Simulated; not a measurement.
# CH₄CdS: single points with varied inputs, part 2 of 2

Gaussian basis; the settings change from run to run. Earlier steps stand in the parts before.

## Step 6: BLYP/ANO-RCC-VTZP

Options: atoms shaken by 0.08 Å, D3(BJ) dispersion, relativity set to scalar.

Input file in.yaml:

```yaml
crystal:
  periodic: [false, false, false]
  atoms:
    - {symbol: C, position_ang: [-1.154943, 0.712437, -0.407700]}
    - {symbol: Cd, position_ang: [0.335037, -0.333027, 0.475167]}
    - {symbol: S, position_ang: [2.026850, -1.831945, 1.547234]}
    - {symbol: H, position_ang: [-2.029709, 0.191661, -0.888043]}
    - {symbol: H, position_ang: [-0.650126, 1.205579, -1.373720]}
    - {symbol: H, position_ang: [-1.291231, 1.653063, 0.219564]}
    - {symbol: H, position_ang: [2.862567, -1.782992, 0.569225]}
basis:
  gaussian: {orbitals: ANO-RCC-VTZP}
hamiltonian: {xc: {name: BLYP}, dispersion: d3bj, pseudopotentials: {relativity: scalar}}
output: {forces: true}
```

Started as:

```console
dft run in.yaml --threads 2 --pin off --events-out ev --progress --plain --max-ram 32768MiB --backend cpu
```

Output:

```text
Functional definition: BLYP
  name "BLYP"
  cite "Becke, Phys. Rev. A 38, 3098 (1988) doi:10.1103/PhysRevA.38.3098"
  cite "Lee, Yang & Parr, Phys. Rev. B 37, 785 (1988) doi:10.1103/PhysRevB.37.785"
  parameter beta = 0.0042
  parameter a = 0.04918
  parameter b = 0.132
  parameter c = 0.2533
  parameter d = 0.349
  exchange = b88_x(beta = beta)
  correlation = lyp_c(a = a, b = b, c = c, d = d)
1380 factors; their error is unknown
mean field evaluation 1: about -164178.5145 eV, gradient 7.5e1 eV
mean field evaluation 2: about -164140.8296 eV, gradient 1.3e2 eV
mean field evaluation 4: about -164191.7357 eV, gradient 1.1e1 eV
mean field evaluation 8: about -164191.9696 eV, gradient 1.4e-1 eV
mean field evaluation 16: about -164191.9100 eV, gradient 5.6e-4 eV
mean field -164191.90998056 eV, -6033.9413985118 hartree, gradient 5.5e-5 eV, S^2 0.000000; 0 other end points of the search recorded, 0 dependent functions left out
the calculation of the forces begins
reference -164191.91036914 eV, -6033.9414127918 hartree; 37, 37 occupied and 151, 151 virtual orbitals, 1380 factors
Total energy: -164192.20131274 eV, -6033.9521047720 hartree
Relativity: scalar
Atom 0 at    -1.154943     0.712437    -0.407700 Å, force    -0.020946     2.842230    -2.822113 eV/Å
Atom 1 at     0.335037    -0.333027     0.475167 Å, force     1.531927    -1.761874     0.940697 eV/Å
Atom 2 at     2.026850    -1.831945     1.547234 Å, force    -1.780541     0.468482     1.206945 eV/Å
Atom 3 at    -2.029709     0.191661    -0.888043 Å, force     0.446800     0.512730     1.167444 eV/Å
Atom 4 at    -0.650126     1.205579    -1.373720 Å, force    -0.649734    -0.946747     1.603703 eV/Å
Atom 5 at    -1.291231     1.653063     0.219564 Å, force    -0.758892    -1.234737    -0.578951 eV/Å
Atom 6 at     2.862567    -1.782992     0.569225 Å, force     1.231385     0.119915    -1.517725 eV/Å
Dipole moment:    -0.293446     0.386529    -0.338803 e Å
```

Wall time 13 s (2 threads, shared host).

Largest force 4.005 eV/Å, dipole 2.84 D.

## Step 7: r2SCAN0/def2-TZVPP

Set apart from the defaults: charge +1, multiplicity 2, atoms shaken by 0.03 Å, a point charge of 2.00 e beside it, relativity set to none.

Input file in.yaml:

```yaml
crystal:
  periodic: [false, false, false]
  atoms:
    - {symbol: C, position_ang: [-1.104071, 0.801071, -0.480167]}
    - {symbol: Cd, position_ang: [0.368056, -0.421072, 0.401000]}
    - {symbol: S, position_ang: [1.986429, -1.796003, 1.462831]}
    - {symbol: H, position_ang: [-1.985383, 0.228173, -0.755633]}
    - {symbol: H, position_ang: [-0.695662, 1.257386, -1.365038]}
    - {symbol: H, position_ang: [-1.407019, 1.599400, 0.214409]}
    - {symbol: H, position_ang: [2.910827, -1.608674, 0.437928]}
basis:
  gaussian: {orbitals: def2-TZVPP, point_charges: [{charge: 2.00, position_ang: [6.594, -0.790, 0.776]}]}
total_charge: 1
magnetization: {spin_polarized: true, initial_magnetization: 1}
hamiltonian: {xc: {name: r2SCAN0}, pseudopotentials: {relativity: none}}
output: {forces: true}
```

The command is unchanged.

Output:

```text
Functional definition: r2SCAN0
  name "r2SCAN0"
  cite "Bursch, Neugebauer, Ehlert & Grimme, J. Chem. Phys. 156, 134105 (2022) doi:10.1063/5.0086040"
  cite "Furness, Kaplan, Ning, Perdew & Sun, J. Phys. Chem. Lett. 11, 8208 (2020) doi:10.1021/acs.jpclett.0c02405"
  cite "Furness, Kaplan, Ning, Perdew & Sun, J. Phys. Chem. Lett. 11, 9248 (2020) doi:10.1021/acs.jpclett.0c03077"
  parent r2scan
  parameter a = 0.25
  parameter k0 = 0.174
  parameter k1 = 0.065
  parameter a1 = 4.9479
  exchange = (1 - a)*r2scan_x(k0 = k0, k1 = k1, a1 = a1) + a*exact_x
  correlation = r2scan_c
1140 factors; their error is unknown
mean field evaluation 1: about -16476.5374 eV, gradient 5.1e1 eV
mean field evaluation 2: about -16409.1081 eV, gradient 1.0e2 eV
mean field evaluation 4: about -16485.2717 eV, gradient 2.6e1 eV
mean field evaluation 8: about -16489.1193 eV, gradient 3.0e0 eV
mean field evaluation 16: about -16489.2818 eV, gradient 1.1e-1 eV
mean field evaluation 32: about -16489.3604 eV, gradient 3.8e-5 eV
mean field -16489.36044239 eV, -605.9728193681 hartree, gradient 1.5e-5 eV, S^2 0.771267; 3 other end points of the search recorded, 0 dependent functions left out
the calculation of the forces begins
reference -16489.36045402 eV, -605.9728197954 hartree; 23, 22 occupied and 162, 163 virtual orbitals, 1140 factors
Total energy: -16489.36045402 eV, -605.9728197954 hartree
Atom 0 at    -1.104071     0.801071    -0.480167 Å, force    -2.810747     2.585601    -1.015457 eV/Å
Atom 1 at     0.368056    -0.421072     0.401000 Å, force     0.443390    -0.943518     0.583393 eV/Å
Atom 2 at     1.986429    -1.796003     1.462831 Å, force     0.850653     0.409107    -0.878350 eV/Å
Atom 3 at    -1.985383     0.228173    -0.755633 Å, force     0.312375    -0.943926     0.348006 eV/Å
Atom 4 at    -0.695662     1.257386    -1.365038 Å, force     0.993468    -0.231455    -0.299474 eV/Å
Atom 5 at    -1.407019     1.599400     0.214409 Å, force     0.654342    -0.593060     0.451972 eV/Å
Atom 6 at     2.910827    -1.608674     0.437928 Å, force    -0.950262    -0.248007     0.683123 eV/Å
Dipole moment:    -1.184658     0.718852    -0.640546 e Å
```

It took 36 s on 2 threads, shared host; peak memory 0.79 GiB.

Largest force 3.952 eV/Å, ⟨S²⟩ 0.771.

## Step 8: r2SCAN0/ANO-RCC-VTZP

Input file in.yaml:

```yaml
crystal:
  periodic: [false, false, false]
  atoms:
    - {symbol: C, position_ang: [-1.090301, 0.792029, -0.479992]}
    - {symbol: Cd, position_ang: [0.361328, -0.436020, 0.422434]}
    - {symbol: S, position_ang: [1.961970, -1.813819, 1.456520]}
    - {symbol: H, position_ang: [-1.975412, 0.204421, -0.725445]}
    - {symbol: H, position_ang: [-0.688497, 1.227220, -1.395781]}
    - {symbol: H, position_ang: [-1.372716, 1.596278, 0.200035]}
    - {symbol: H, position_ang: [2.864830, -1.638310, 0.476532]}
basis:
  gaussian: {orbitals: ANO-RCC-VTZP}
hamiltonian: {xc: {name: r2SCAN0}}
```

Launched as before.

Output:

```text
Functional definition: r2SCAN0
  name "r2SCAN0"
  cite "Bursch, Neugebauer, Ehlert & Grimme, J. Chem. Phys. 156, 134105 (2022) doi:10.1063/5.0086040"
  cite "Furness, Kaplan, Ning, Perdew & Sun, J. Phys. Chem. Lett. 11, 8208 (2020) doi:10.1021/acs.jpclett.0c02405"
  cite "Furness, Kaplan, Ning, Perdew & Sun, J. Phys. Chem. Lett. 11, 9248 (2020) doi:10.1021/acs.jpclett.0c03077"
  parent r2scan
  parameter a = 0.25
  parameter k0 = 0.174
  parameter k1 = 0.065
  parameter a1 = 4.9479
  exchange = (1 - a)*r2scan_x(k0 = k0, k1 = k1, a1 = a1) + a*exact_x
  correlation = r2scan_c
1595 factors; their error is unknown
mean field evaluation 1: about -164178.1933 eV, gradient 5.5e1 eV
mean field evaluation 2: about -164173.8308 eV, gradient 6.7e1 eV
mean field evaluation 4: about -164185.1561 eV, gradient 2.5e0 eV
mean field evaluation 8: about -164185.1648 eV, gradient 9.1e-2 eV
mean field evaluation 16: about -164185.3995 eV, gradient 2.9e-5 eV
mean field -164185.39953974 eV, -6033.7021442246 hartree, gradient 2.9e-5 eV, S^2 0.000000; 0 other end points of the search recorded, 0 dependent functions left out
reference -164185.39955543 eV, -6033.7021448012 hartree; 37, 37 occupied and 151, 151 virtual orbitals, 1595 factors
Total energy: -164185.39955543 eV, -6033.7021448012 hartree
Relativity: scalar
```

Wall time 14 s (2 threads, shared host); peak memory 0.6 GiB.

## Step 9: B2GP-PLYP/def2-TZVP

Edit in.yaml of step 8 so:

```diff
@@ -11,3 +11,4 @@
 basis:
-  gaussian: {orbitals: ANO-RCC-VTZP}
-hamiltonian: {xc: {name: r2SCAN0}}
+  gaussian: {orbitals: def2-TZVP}
+hamiltonian: {xc: {name: B2GP-PLYP}}
+output: {forces: true}
```

Launched as before.

Output:

```text
Functional definition: B2GP-PLYP
  name "B2GP-PLYP"
  cite "Karton, Tarnopolsky, Lamère, Schatz & Martin, J. Phys. Chem. A 112, 12868 (2008) doi:10.1021/jp801805p"
  cite "Becke, Phys. Rev. A 38, 3098 (1988) doi:10.1103/PhysRevA.38.3098"
  cite "Lee, Yang & Parr, Phys. Rev. B 37, 785 (1988) doi:10.1103/PhysRevB.37.785"
  parameter a = 0.65
  parameter c = 0.36
  exchange = (1 - a)*b88_x + a*exact_x
  correlation = (1 - c)*lyp_c + c*(mp2_os + mp2_ss)
987 factors; integrals over basis functions are off by at most 1.1e-3 eV
mean field evaluation 1: about -16479.5856 eV, gradient 4.0e1 eV
mean field evaluation 2: about -16479.7751 eV, gradient 4.0e1 eV
mean field evaluation 4: about -16483.6272 eV, gradient 3.5e0 eV
mean field evaluation 8: about -16483.6541 eV, gradient 2.2e-1 eV
mean field evaluation 16: about -16483.6543 eV, gradient 2.1e-4 eV
mean field -16483.65426832 eV, -605.7631213387 hartree, gradient 9.8e-6 eV, S^2 0.000000; 0 other end points of the search recorded, 0 dependent functions left out
6 core orbitals not correlated: weight in the atoms' cores, before any rotation towards them, 1.000 or more for the frozen orbitals, at most 0.000 for the correlated occupied ones
reference -16483.65438577 eV, -605.7631256547 hartree; 17, 17 occupied and 109, 109 virtual orbitals, 987 factors
second order -26.60012001 eV of doubles, -0.00000000 eV of singles
the calculation of the forces begins
Total energy: -16493.23042897 eV, -606.1150387515 hartree
Atom 0 at    -1.090301     0.792029    -0.479992 Å, force    -0.027748     0.025335    -0.019657 eV/Å
Atom 1 at     0.361328    -0.436020     0.422434 Å, force    -0.064084     0.049474    -0.032149 eV/Å
Atom 2 at     1.961970    -1.813819     1.456520 Å, force     0.106178     0.000586    -0.082294 eV/Å
Atom 3 at    -1.975412     0.204421    -0.725445 Å, force     0.085361     0.068351     0.022719 eV/Å
Atom 4 at    -0.688497     1.227220    -1.395781 Å, force    -0.048693    -0.039993     0.091618 eV/Å
Atom 5 at    -1.372716     1.596278     0.200035 Å, force     0.021309    -0.079501    -0.075449 eV/Å
Atom 6 at     2.864830    -1.638310     0.476532 Å, force    -0.072324    -0.024252     0.095213 eV/Å
Dipole moment:    -0.207224     0.279649    -0.299919 e Å
```

Wall time 11 s (2 threads, shared host).

Largest force 0.134 eV/Å, dipole 2.21 D.

## Step 10: BCCD(T)/def2-TZVP

This run has correlated electrons set to all.

Edit in.yaml of step 9 so:

```diff
@@ -12,3 +12,3 @@
   gaussian: {orbitals: def2-TZVP}
-hamiltonian: {xc: {name: B2GP-PLYP}}
-output: {forces: true}
+hamiltonian: {xc: {name: HF}}
+correlation: {method: bccd_t, electrons: all}
```

Same command.

Output:

```text
Functional definition: HF
  name "HF"
  cite "Fock, Z. Phys. 61, 126 (1930) doi:10.1007/BF01340294"
  parent pbe
  exchange = exact_x
  correlation = 0
987 factors; integrals over basis functions are off by at most 1.1e-3 eV
mean field evaluation 1: about -16450.3904 eV, gradient 2.9e1 eV
mean field evaluation 2: about -16450.6673 eV, gradient 2.9e1 eV
mean field evaluation 4: about -16452.9711 eV, gradient 3.1e0 eV
mean field evaluation 8: about -16453.0088 eV, gradient 2.7e-1 eV
mean field evaluation 16: about -16453.0092 eV, gradient 1.8e-6 eV
mean field -16453.00921816 eV, -604.6369365170 hartree, gradient 1.8e-6 eV, S^2 0.000000; 0 other end points of the search recorded, 0 dependent functions left out
reference -16453.00921816 eV, -604.6369365170 hartree; 23, 23 occupied and 109, 109 virtual orbitals, 987 factors
second order -26.76264317 eV of doubles, -0.00000000 eV of singles
cycle   1  -26.28130962 eV  change    4.8e-1 eV  update   1.0e-1
cycle   2  -26.80561882 eV  change   -5.2e-1 eV  update   2.9e-2
cycle   3  -26.90390901 eV  change   -9.8e-2 eV  update   1.7e-2
cycle   4  -26.87632097 eV  change    2.8e-2 eV  update   5.3e-3
cycle   5  -26.86723987 eV  change    9.1e-3 eV  update   2.1e-3
cycle   6  -26.86842708 eV  change   -1.2e-3 eV  update   7.1e-4
cycle   7  -26.86820193 eV  change    2.3e-4 eV  update   2.2e-4
cycle   8  -26.86801643 eV  change    1.9e-4 eV  update   6.3e-5
cycle   9  -26.86807156 eV  change   -5.5e-5 eV  update   2.3e-5
perturbative correction -0.78733279 eV, -0.0289339463 hartree
Total energy: -16480.66462250 eV, -605.6532538812 hartree
```

Wall time 79 s (2 threads, shared host); peak memory 1.5 GiB.

## Step 11: All runs side by side

```csv
level,charge,multiplicity,geometry,functions,energy (eV),time
SVWN5/STO-3G,0,1,relaxed,45,-158917.313,1.7 s
wB97X/STO-3G,1,2,relaxed,45,-159113.339,96 s
revPBE0/STO-3G,0,1,shaken,45,-159111.645,2.1 s
PBE0-DH/def2-TZVP,0,1,relaxed,132,-16497.273,14 s
BLYP/ANO-RCC-VTZP,0,1,shaken,188,-164192.201,13 s
r2SCAN0/def2-TZVPP,1,2,"shaken, point charge",185,-16489.360,36 s
r2SCAN0/ANO-RCC-VTZP,0,1,relaxed,188,-164185.400,14 s
B2GP-PLYP/def2-TZVP,0,1,relaxed,132,-16493.230,11 s
BCCD(T)/def2-TZVP,0,1,relaxed,132,-16480.665,79 s
```

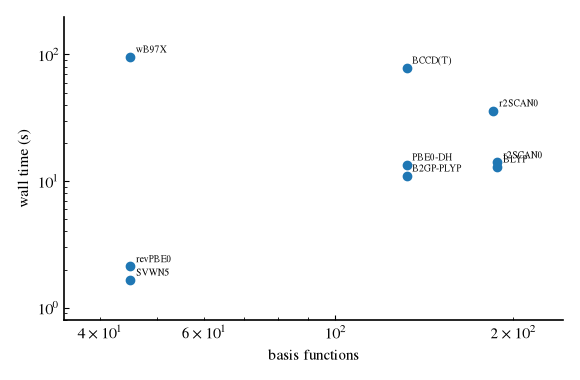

Wall time against the number of basis functions (shared host).

## Step 12: Outcome

The summary covers parts 1 to 2.

```
                                         quantity                value
                                             runs                    9
                                         quickest  SVWN5/STO-3G, 1.7 s
                                          slowest   wB97X/STO-3G, 96 s
spread of total energies, same state and geometry          147704.7 eV
                  dipole, same state and geometry       0.87 to 2.24 D
```

In words: Run time spans a factor of 58, from SVWN5/STO-3G to wB97X/STO-3G. The jobs differ in tasks and options as well as level. The totals spread over 147705 eV; they can't be compared across methods or bases. Some of these runs are scalar-relativistic and others not, which shifts the totals of all-electron atoms past neon by eV; core potentials, where a basis has them, take the core out of the total altogether. At the PBE0-D4/def2-TZVP geometry and in the same state, runs without warnings or point charges leave forces up to 3.83 eV/Å (SVWN5/STO-3G), against 9.5 eV/Å where the atoms were moved. At that geometry and state the dipole changes by 159 % between the lowest and highest value.
